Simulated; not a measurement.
# BaTiO3: a frozen normal mode

The task, for BaTiO3: freeze in mode 1 at growing amplitude.

Method: DFT PBE+U, scalar-relativistic, plane waves, PAW.

2 further runs of the same task are left out: 2 set aside as unsound or not needed. Runs told in other sessions of the task aren't counted.

## Step 1: Starting point

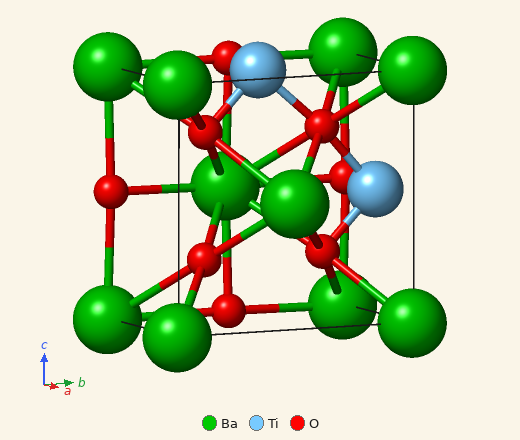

Start, viewed slightly off an axis; barium green, titanium blue, oxygen red.

As a file:

```cif
data_structure
_symmetry_space_group_name_H-M 'P 1'
_symmetry_Int_Tables_number 1
_cell_length_a 4.0724
_cell_length_b 5.7140
_cell_length_c 5.7140
_cell_angle_alpha 89.090
_cell_angle_beta 89.821
_cell_angle_gamma 89.821
_cell_volume 132.95
loop_
_atom_site_label
_atom_site_type_symbol
_atom_site_fract_x
_atom_site_fract_y
_atom_site_fract_z
_atom_site_occupancy
Ba1 Ba 0.99192 0.99596 0.99596 1
Ba2 Ba 0.99192 0.49596 0.49596 1
Ti1 Ti 0.48029 0.99015 0.49015 1
Ti2 Ti 0.48029 0.49015 0.99015 1
O1 O 0.50837 0.25419 0.25419 1
O2 O 0.50837 0.75419 0.75419 1
O3 O 0.50619 0.75850 0.25850 1
O4 O 0.50619 0.25850 0.75850 1
O5 O 0.01700 0.00310 0.50310 1
O6 O 0.01700 0.50310 0.00310 1
```

It is built from the cell relaxed beforehand with the same method (13.29 Å³/atom).

## Step 2: Zero of energy

The cell is repeated 2 times, 10 atoms in all. The reference gives a free energy of -20312.2619 eV, pressure 0.01 GPa, largest force 0.006 eV/Å and gap on the mesh 2.52 eV. It was computed beforehand with the settings of the runs below.

## Step 3: Setting up a frozen normal mode

Mode 1 of the phonon run on this cell, counted from the lowest, is frozen in: each atom moves by x times its row below, so x is the largest displacement.

```
atom      ux     uy     uz
 Ba1   0.033  0.000  0.000
 Ba2   0.033  0.000  0.000
 Ti3   0.630  0.000  0.000
 Ti4   0.630  0.000  0.000
  O5  -1.000  0.000  0.000
  O6  -1.000  0.000  0.000
  O7  -0.582  0.000  0.000
  O8  -0.582  0.000  0.000
  O9  -0.584  0.000  0.000
 O10  -0.584  0.000  0.000
```

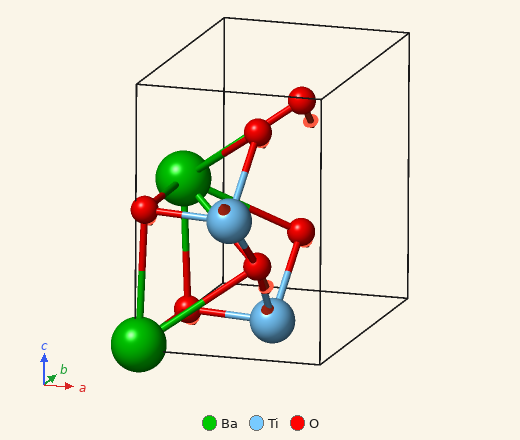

The mode's pattern as arrows, enlarged. Each atom of the cell is drawn once.

## Step 4: Point x = -0.400 Å

input.yaml reads:

```yaml
crystal:
  lattice:
    - [0.0, -2.8732815214, -2.8859185184]
    - [-4.0082193262, 2.8732815214, -2.8859185184]
    - [4.0082193262, 2.8732815214, -2.8859185184]
  atoms:
    - { symbol: Ba, position: [0.9919227998, 0.9976028632, 0.9943199366] }
    - { symbol: Ba, position: [0.9919227998, 0.4976028632, 0.4943199366] }
    - { symbol: Ti, position: [0.4802907002, 1.0215583737, 0.4587323265] }
    - { symbol: Ti, position: [0.4802907002, 0.5215583737, 0.9587323265] }
    - { symbol: O, position: [0.5083731845, 0.2042891231, 0.3040840613] }
    - { symbol: O, position: [0.5083731845, 0.7042891231, 0.8040840613] }
    - { symbol: O, position: [0.5061924539, 0.7294730166, 0.287527845] }
    - { symbol: O, position: [0.5061924539, 0.2294730166, 0.787527845] }
    - { symbol: O, position: [0.0170008616, -0.0260521712, 0.532244625] }
    - { symbol: O, position: [0.0170008616, 0.4739478288, 0.032244625] }
basis:
  ecutwfc: 420
kpoints:
  mp_grid: { grid: [6, 4, 4] }
hamiltonian:
  xc: pbe
  hubbard: { sites: [{ species: Ti, l: d, u_eff: 4.0 }] }
scf:
  occupations: { method: gaussian, width: 0.05 }
output:
  forces: true
  stress: true
  eigenvalues: true
```

On the command line:

```
$ dft run input.yaml --threads 2 --pin off --max-ram 5120MiB --backend cpu --events-out ev --progress --plain --runs-dir out
```

Standard output (excerpt; [...] marks lines left out):

```text
Warning: RAYON_NUM_THREADS=2 ignored (pool sized by the plan → 2); use --threads N
Ba: projections on atomic orbitals take those of the free atom [Kr 4d10] 5s2 5p6 6s2, of charge +0.00 (hamiltonian.pseudopotentials.projection_atoms); the dataset's partial waves leave at most 9.7e-6 of an orbital's norm unspanned inside its sphere
Ti: projections on atomic orbitals take those of the free atom [Ne] 3s2 3p6 3d2 4s2, of charge +0.00 (hamiltonian.pseudopotentials.projection_atoms); the dataset's partial waves leave at most 4.1e-7 of an orbital's norm unspanned inside its sphere
O: projections on atomic orbitals take those of the free atom [He] 2s2 2p4, of charge +0.00 (hamiltonian.pseudopotentials.projection_atoms); the dataset's partial waves leave at most 1.9e-8 of an orbital's norm unspanned inside its sphere
[...]
Pseudopotentials: kind: paw
Pseudopotential: Ba, paw, valence charge 10, recommended cutoff 420 eV (normal), Ba.paw
Pseudopotential: Ti, paw, valence charge 12, recommended cutoff 420 eV (normal), Ti.paw
Pseudopotential: O, paw, valence charge 6, recommended cutoff 420 eV (normal), O.paw
Functional definition: PBE
[...]
Crystal: 10 atoms, lattice volume = 132.946 Å³
Basis set: ecut = 420 eV, 2625 PW (Γ), exchange–correlation on 60×80×80 points (8 copies of the dense FFT grid, shifted against one another)
Bands: 50, of which v1, the nominal top of the filled ones, is band 40 counted from 1 (39 counted from 0)
Symmetry: 2 space group operations
Space group: P1 (ITA 1), of the structure as read, at distance tolerance 5.1e-5 Å
k-points: 52 of 96 (time reversal used)
[...]
SCF iter   1: F=—  HF=-20304.063359 eV  |F-HF|=—  |Δ(HF+E_count)|=         —  Δρ=6.99e-2  dr2=4.56e0  ethr=3.10e-3  ⟨swp⟩=8.2  Hψ=11603  notcnv=0  defer=3
[...]
SCF iter  10: F=-20303.261717 eV  HF=-20303.261717 eV  |F-HF|=4.87e-8  |Δ(HF+E_count)|=   1.71e-8  Δρ=7.79e-6  dr2=6.83e-8  ethr=1.25e-10  ⟨swp⟩=14.7  Hψ=16361  notcnv=0
[...]
SCF converged after 10 iterations
Free energy (F): -20303.261717 eV
[...]
E sigma→0 (E₀):  -20303.261717 eV
Fermi energy:    12.163069 eV
[...]
--- Forces (eV/Å), atoms counted from 1 ---
  atom   1  Ba    -0.64265977     0.00037145    -0.08066724
  atom   2  Ba    -0.64265977     0.00037145    -0.08066724
  atom   3  Ti    29.03427458     0.00037525     1.41988418
  atom   4  Ti    29.03427458     0.00037525     1.41988418
  atom   5  O    -26.92119547     0.00031830    -2.66922729
  atom   6  O    -26.92119547     0.00031830    -2.66922729
  atom   7  O     -0.73333679    -0.65491886     0.66535182
  atom   8  O     -0.73333679    -0.65491886     0.66535182
[...]
--- Stress (GPa, compression-positive) ---
       92.775217      -0.000040       8.799283
       -0.000041       7.755975      -0.009627
        8.799287      -0.009627       7.465300
  P = ⅓ Tr σ = 35.9988 GPa (359.988 kbar)
--- Band table (eV; the first three rows and the last of 52) ---
[...]
Occupation matrices written to <dir>
```

Run time: 30 s. Hardware: 2 threads of Arm Neoverse V2, shared host; peak memory 0.71 GiB.

## Step 5: Point x = 0.300 Å

input.yaml reads:

```yaml
crystal:
  lattice:
    - [0.0, -2.8732815214, -2.8859185184]
    - [-4.0082193262, 2.8732815214, -2.8859185184]
    - [4.0082193262, 2.8732815214, -2.8859185184]
  atoms:
    - { symbol: Ba, position: [0.9919227998, 0.9947303024, 0.9971924974] }
    - { symbol: Ba, position: [0.9919227998, 0.4947303024, 0.4971924974] }
    - { symbol: Ti, position: [0.4802907002, 0.9665855824, 0.5137051178] }
    - { symbol: Ti, position: [0.4802907002, 0.4665855824, 1.0137051178] }
    - { symbol: O, position: [0.5083731845, 0.291609694, 0.2167634904] }
    - { symbol: O, position: [0.5083731845, 0.791609694, 0.7167634904] }
    - { symbol: O, position: [0.5061924539, 0.7802709915, 0.2367298701] }
    - { symbol: O, position: [0.5061924539, 0.2802709915, 0.7367298701] }
    - { symbol: O, position: [0.0170008616, 0.0249575255, 0.4812349283] }
    - { symbol: O, position: [0.0170008616, 0.5249575255, -0.0187650717] }
basis:
  ecutwfc: 420
kpoints:
  mp_grid: { grid: [6, 4, 4] }
hamiltonian:
  xc: pbe
  hubbard: { sites: [{ species: Ti, l: d, u_eff: 4.0 }] }
scf:
  occupations: { method: gaussian, width: 0.05 }
output:
  forces: true
  stress: true
  eigenvalues: true
```

On the command line:

```
$ dft run input.yaml --threads 2 --pin off --max-ram 5120MiB --backend cpu --events-out ev --progress --plain --runs-dir out
```

Standard output (excerpt; [...] marks lines left out):

```text
Warning: RAYON_NUM_THREADS=2 ignored (pool sized by the plan → 2); use --threads N
Ba: projections on atomic orbitals take those of the free atom [Kr 4d10] 5s2 5p6 6s2, of charge +0.00 (hamiltonian.pseudopotentials.projection_atoms); the dataset's partial waves leave at most 9.7e-6 of an orbital's norm unspanned inside its sphere
Ti: projections on atomic orbitals take those of the free atom [Ne] 3s2 3p6 3d2 4s2, of charge +0.00 (hamiltonian.pseudopotentials.projection_atoms); the dataset's partial waves leave at most 4.1e-7 of an orbital's norm unspanned inside its sphere
O: projections on atomic orbitals take those of the free atom [He] 2s2 2p4, of charge +0.00 (hamiltonian.pseudopotentials.projection_atoms); the dataset's partial waves leave at most 1.9e-8 of an orbital's norm unspanned inside its sphere
[...]
Pseudopotentials: kind: paw
[...]
SCF converged after 10 iterations
Free energy (F): -20309.428478 eV
[...]
E sigma→0 (E₀):  -20309.428478 eV
Fermi energy:    11.850284 eV
[...]
--- Forces (eV/Å), atoms counted from 1 ---
  atom   1  Ba     0.32457570     0.00022954    -0.05370879
  atom   2  Ba     0.32457570     0.00022954    -0.05370879
  atom   3  Ti   -11.95091770     0.00017817     0.00728027
  atom   4  Ti   -11.95091770     0.00017817     0.00728027
  atom   5  O     10.79691865     0.00026959    -0.83393348
  atom   6  O     10.79691865     0.00026959    -0.83393348
  atom   7  O      0.41306419    -0.43221959     0.44037921
  atom   8  O      0.41306419    -0.43221959     0.44037921
[...]
--- Stress (GPa, compression-positive) ---
       45.314590       0.000434      -2.490985
        0.000434       4.433033      -0.007013
       -2.490986      -0.007013       3.907399
  P = ⅓ Tr σ = 17.8850 GPa (178.850 kbar)
--- Band table (eV; the first three rows and the last of 52) ---
[...]
Occupation matrices written to <dir>
```

Run time: 30 s. Hardware: 2 threads of Arm Neoverse V2, shared host; peak memory 0.71 GiB.

## Step 6: x = -0.200 Å

input.yaml reads:

```yaml
crystal:
  lattice:
    - [0.0, -2.8732815214, -2.8859185184]
    - [-4.0082193262, 2.8732815214, -2.8859185184]
    - [4.0082193262, 2.8732815214, -2.8859185184]
  atoms:
    - { symbol: Ba, position: [0.9919227998, 0.9967821315, 0.9951406683] }
    - { symbol: Ba, position: [0.9919227998, 0.4967821315, 0.4951406683] }
    - { symbol: Ti, position: [0.4802907002, 1.0058518619, 0.4744388383] }
    - { symbol: Ti, position: [0.4802907002, 0.5058518619, 0.9744388383] }
    - { symbol: O, position: [0.5083731845, 0.2292378576, 0.2791353268] }
    - { symbol: O, position: [0.5083731845, 0.7292378576, 0.7791353268] }
    - { symbol: O, position: [0.5061924539, 0.7439867237, 0.2730141379] }
    - { symbol: O, position: [0.5061924539, 0.2439867237, 0.7730141379] }
    - { symbol: O, position: [0.0170008616, -0.0114779722, 0.517670426] }
    - { symbol: O, position: [0.0170008616, 0.4885220278, 0.017670426] }
basis:
  ecutwfc: 420
kpoints:
  mp_grid: { grid: [6, 4, 4] }
hamiltonian:
  xc: pbe
  hubbard: { sites: [{ species: Ti, l: d, u_eff: 4.0 }] }
scf:
  occupations: { method: gaussian, width: 0.05 }
output:
  forces: true
  stress: true
  eigenvalues: true
```

On the command line:

```
$ dft run input.yaml --threads 2 --pin off --max-ram 5120MiB --backend cpu --events-out ev --progress --plain --runs-dir out
```

Standard output (excerpt; [...] marks lines left out):

```text
[...]
SCF converged after 10 iterations
Free energy (F): -20311.694558 eV
[...]
E sigma→0 (E₀):  -20311.694558 eV
Fermi energy:    11.559768 eV
[...]
--- Forces (eV/Å), atoms counted from 1 ---
  atom   1  Ba    -0.11758885     0.00013768    -0.03047090
  atom   2  Ba    -0.11758885     0.00013768    -0.03047090
  atom   3  Ti     3.60409623     0.00012321    -0.26320079
  atom   4  Ti     3.60409623     0.00012321    -0.26320079
  atom   5  O     -3.16333810     0.00011449    -0.16747560
  atom   6  O     -3.16333810     0.00011449    -0.16747560
  atom   7  O     -0.16038753    -0.22785722     0.23070275
  atom   8  O     -0.16038753    -0.22785722     0.23070275
[...]
--- Stress (GPa, compression-positive) ---
       17.442567      -0.000507      -0.133107
       -0.000506       2.099595      -0.004560
       -0.133108      -0.004560       1.743999
  P = ⅓ Tr σ = 7.0954 GPa (70.954 kbar)
--- Band table (eV; the first three rows and the last of 52) ---
[...]
Occupation matrices written to <dir>
```

It took 30 s on 2 threads of Arm Neoverse V2, shared host; peak memory 0.71 GiB.

## Step 7: x = 0.100 Å

input.yaml reads:

```yaml
crystal:
  lattice:
    - [0.0, -2.8732815214, -2.8859185184]
    - [-4.0082193262, 2.8732815214, -2.8859185184]
    - [4.0082193262, 2.8732815214, -2.8859185184]
  atoms:
    - { symbol: Ba, position: [0.9919227998, 0.9955510341, 0.9963717657] }
    - { symbol: Ba, position: [0.9919227998, 0.4955510341, 0.4963717657] }
    - { symbol: Ti, position: [0.4802907002, 0.9822920942, 0.497998606] }
    - { symbol: Ti, position: [0.4802907002, 0.4822920942, 0.997998606] }
    - { symbol: O, position: [0.5083731845, 0.2666609595, 0.2417122249] }
    - { symbol: O, position: [0.5083731845, 0.7666609595, 0.7417122249] }
    - { symbol: O, position: [0.5061924539, 0.7657572844, 0.2512435772] }
    - { symbol: O, position: [0.5061924539, 0.2657572844, 0.7512435772] }
    - { symbol: O, position: [0.0170008616, 0.0103833264, 0.4958091274] }
    - { symbol: O, position: [0.0170008616, 0.5103833264, -0.0041908726] }
basis:
  ecutwfc: 420
kpoints:
  mp_grid: { grid: [6, 4, 4] }
hamiltonian:
  xc: pbe
  hubbard: { sites: [{ species: Ti, l: d, u_eff: 4.0 }] }
scf:
  occupations: { method: gaussian, width: 0.05 }
output:
  forces: true
  stress: true
  eigenvalues: true
```

On the command line:

```
$ dft run input.yaml --threads 2 --pin off --max-ram 5120MiB --backend cpu --events-out ev --progress --plain --runs-dir out
```

Standard output (excerpt; [...] marks lines left out):

```text
Warning: RAYON_NUM_THREADS=2 ignored (pool sized by the plan → 2); use --threads N
Ba: projections on atomic orbitals take those of the free atom [Kr 4d10] 5s2 5p6 6s2, of charge +0.00 (hamiltonian.pseudopotentials.projection_atoms); the dataset's partial waves leave at most 9.7e-6 of an orbital's norm unspanned inside its sphere
Ti: projections on atomic orbitals take those of the free atom [Ne] 3s2 3p6 3d2 4s2, of charge +0.00 (hamiltonian.pseudopotentials.projection_atoms); the dataset's partial waves leave at most 4.1e-7 of an orbital's norm unspanned inside its sphere
O: projections on atomic orbitals take those of the free atom [He] 2s2 2p4, of charge +0.00 (hamiltonian.pseudopotentials.projection_atoms); the dataset's partial waves leave at most 1.9e-8 of an orbital's norm unspanned inside its sphere
[...]
Pseudopotentials: kind: paw
[...]
SCF converged after 10 iterations
Free energy (F): -20312.226454 eV
[...]
E sigma→0 (E₀):  -20312.226454 eV
Fermi energy:    11.349143 eV
[...]
--- Forces (eV/Å), atoms counted from 1 ---
  atom   1  Ba     0.01895341     0.00006613    -0.01212851
  atom   2  Ba     0.01895341     0.00006613    -0.01212851
  atom   3  Ti    -0.46834259    -0.00024711    -0.11350224
  atom   4  Ti    -0.46834259    -0.00024711    -0.11350224
  atom   5  O      0.40112281     0.00002021    -0.00983837
  atom   6  O      0.40112281     0.00002021    -0.00983837
  atom   7  O      0.02371605    -0.06753319     0.06786039
  atom   8  O      0.02371605    -0.06753319     0.06786039
[...]
--- Stress (GPa, compression-positive) ---
        3.847887      -0.000146       0.580125
       -0.000146       0.577999      -0.002535
        0.580125      -0.002535       0.485746
  P = ⅓ Tr σ = 1.6372 GPa (16.372 kbar)
--- Band table (eV; the first three rows and the last of 52) ---
[...]
Occupation matrices written to <dir>
```

It took 30 s on 2 threads of Arm Neoverse V2, shared host; peak memory 0.7 GiB.

## Step 8: Variant: ecutwfc 29.4 Ry

Changes to input.yaml since step 7:

```diff
@@ -17,3 +17,3 @@
 basis:
-  ecutwfc: 420
+  ecutwfc: "29.4 Ry"
 kpoints:
@@ -27,3 +27,3 @@
   forces: true
+  eigenvalues: true
   stress: true
-  eigenvalues: true
```

On the command line:

```
$ dft run input.yaml --threads 2 --pin off --max-ram 5120MiB --backend cpu --events-out ev --progress --plain --runs-dir out
```

Standard output (excerpt; [...] marks lines left out):

```text
Warning: basis.ecutwfc = 400.00737781602356 eV is below the records' recommended 420 eV, and the density's cutoff is lower with it unless basis.ecutrho_ratio is high enough to keep the records' density cutoff: compare with a run at a higher cutoff
Warning: RAYON_NUM_THREADS=2 ignored (pool sized by the plan → 2); use --threads N
Ba: projections on atomic orbitals take those of the free atom [Kr 4d10] 5s2 5p6 6s2, of charge +0.00 (hamiltonian.pseudopotentials.projection_atoms); the dataset's partial waves leave at most 9.7e-6 of an orbital's norm unspanned inside its sphere
Ti: projections on atomic orbitals take those of the free atom [Ne] 3s2 3p6 3d2 4s2, of charge +0.00 (hamiltonian.pseudopotentials.projection_atoms); the dataset's partial waves leave at most 4.1e-7 of an orbital's norm unspanned inside its sphere
[...]
SCF iter  10: F=-20312.178267 eV  HF=-20312.178267 eV  |F-HF|=8.04e-10  |Δ(HF+E_count)|=   1.32e-7  Δρ=2.18e-6  dr2=6.50e-9  ethr=1.25e-10  ⟨swp⟩=14.3  Hψ=12779  notcnv=0
[...]
SCF converged after 10 iterations
Free energy (F): -20312.178267 eV
[...]
E sigma→0 (E₀):  -20312.178267 eV
Fermi energy:    11.348992 eV
[...]
--- Forces (eV/Å), atoms counted from 1 ---
  atom   1  Ba     0.01897432     0.00005061    -0.01200596
  atom   2  Ba     0.01897432     0.00005061    -0.01200596
  atom   3  Ti    -0.46760263    -0.00025592    -0.11336398
  atom   4  Ti    -0.46760263    -0.00025592    -0.11336398
  atom   5  O      0.40071622     0.00003993    -0.00989611
  atom   6  O      0.40071622     0.00003993    -0.00989611
  atom   7  O      0.02356336    -0.06777602     0.06781925
  atom   8  O      0.02356336    -0.06777602     0.06781925
[...]
--- Stress (GPa, compression-positive) ---
        3.843500       0.000172       0.579396
        0.000172       0.576145      -0.002043
        0.579397      -0.002043       0.480635
  P = ⅓ Tr σ = 1.6334 GPa (16.334 kbar)
--- Band table (eV; the first three rows and the last of 52) ---
[...]
Occupation matrices written to <dir>
```

It took 28 s on 2 threads of Arm Neoverse V2, shared host; peak memory 0.68 GiB.

| run | ending | energy change | pressure (GPa) | gap (eV) | force (eV/Å) | cycles | time |
| --- | --- | --- | --- | --- | --- | --- | --- |
| step 7 | converged | 0 | 1.6 | 2.87 | 0.48 | 10 | 30 s |
| variant | converged | +4.8 meV/atom | 1.6 | 2.87 | 0.48 | 10 | 28 s |

Changing the cutoff moves the energy by +4.8 meV/atom. The lower cutoff gives the higher energy: the smaller basis describes the state less well. The log warns that the cutoff is under what these potentials recommend, so the shift is basis error. The variant is not converged in its settings.

## Step 9: Point x = 0.350 Å

input.yaml reads:

```yaml
crystal:
  lattice:
    - [0.0, -2.8732815214, -2.8859185184]
    - [-4.0082193262, 2.8732815214, -2.8859185184]
    - [4.0082193262, 2.8732815214, -2.8859185184]
  atoms:
    - { symbol: Ba, position: [0.9919227998, 0.9945251195, 0.9973976803] }
    - { symbol: Ba, position: [0.9919227998, 0.4945251195, 0.4973976803] }
    - { symbol: Ti, position: [0.4802907002, 0.9626589545, 0.5176317457] }
    - { symbol: Ti, position: [0.4802907002, 0.4626589545, 1.0176317457] }
    - { symbol: O, position: [0.5083731845, 0.2978468777, 0.2105263067] }
    - { symbol: O, position: [0.5083731845, 0.7978468777, 0.7105263067] }
    - { symbol: O, position: [0.5061924539, 0.7838994182, 0.2331014434] }
    - { symbol: O, position: [0.5061924539, 0.2838994182, 0.7331014434] }
    - { symbol: O, position: [0.0170008616, 0.0286010753, 0.4775913785] }
    - { symbol: O, position: [0.0170008616, 0.5286010753, -0.0224086215] }
basis:
  ecutwfc: 420
kpoints:
  mp_grid: { grid: [6, 4, 4] }
hamiltonian:
  xc: pbe
  hubbard: { sites: [{ species: Ti, l: d, u_eff: 4.0 }] }
scf:
  occupations: { method: gaussian, width: 0.05 }
output:
  forces: true
  stress: true
  eigenvalues: true
```

On the command line:

```
$ dft run input.yaml --threads 2 --pin off --max-ram 5120MiB --backend cpu --events-out ev --progress --plain --runs-dir out
```

Standard output (excerpt; [...] marks lines left out):

```text
Warning: RAYON_NUM_THREADS=2 ignored (pool sized by the plan → 2); use --threads N
Ba: projections on atomic orbitals take those of the free atom [Kr 4d10] 5s2 5p6 6s2, of charge +0.00 (hamiltonian.pseudopotentials.projection_atoms); the dataset's partial waves leave at most 9.7e-6 of an orbital's norm unspanned inside its sphere
Ti: projections on atomic orbitals take those of the free atom [Ne] 3s2 3p6 3d2 4s2, of charge +0.00 (hamiltonian.pseudopotentials.projection_atoms); the dataset's partial waves leave at most 4.1e-7 of an orbital's norm unspanned inside its sphere
O: projections on atomic orbitals take those of the free atom [He] 2s2 2p4, of charge +0.00 (hamiltonian.pseudopotentials.projection_atoms); the dataset's partial waves leave at most 1.9e-8 of an orbital's norm unspanned inside its sphere
[...]
Pseudopotentials: kind: paw
[...]
SCF converged after 10 iterations
Free energy (F): -20307.018468 eV
[...]
E sigma→0 (E₀):  -20307.018468 eV
Fermi energy:    12.007163 eV
[...]
--- Forces (eV/Å), atoms counted from 1 ---
  atom   1  Ba     0.46989674     0.00029434    -0.06662418
  atom   2  Ba     0.46989674     0.00029434    -0.06662418
  atom   3  Ti   -19.03285307     0.00026803     0.49748463
  atom   4  Ti   -19.03285307     0.00026803     0.49748463
  atom   5  O     17.41994347     0.00030151    -1.53625343
  atom   6  O     17.41994347     0.00030151    -1.53625343
  atom   7  O      0.56969200    -0.54258059     0.55296114
  atom   8  O      0.56969200    -0.54258059     0.55296114
[...]
--- Stress (GPa, compression-positive) ---
       65.959266       0.000276      -5.034885
        0.000276       5.956129      -0.008327
       -5.034886      -0.008327       5.467234
  P = ⅓ Tr σ = 25.7942 GPa (257.942 kbar)
--- Band table (eV; the first three rows and the last of 52) ---
[...]
Occupation matrices written to <dir>
```

Run time: 30 s. Hardware: 2 threads of Arm Neoverse V2, shared host; peak memory 0.7 GiB.

[end of part 1 of 2]
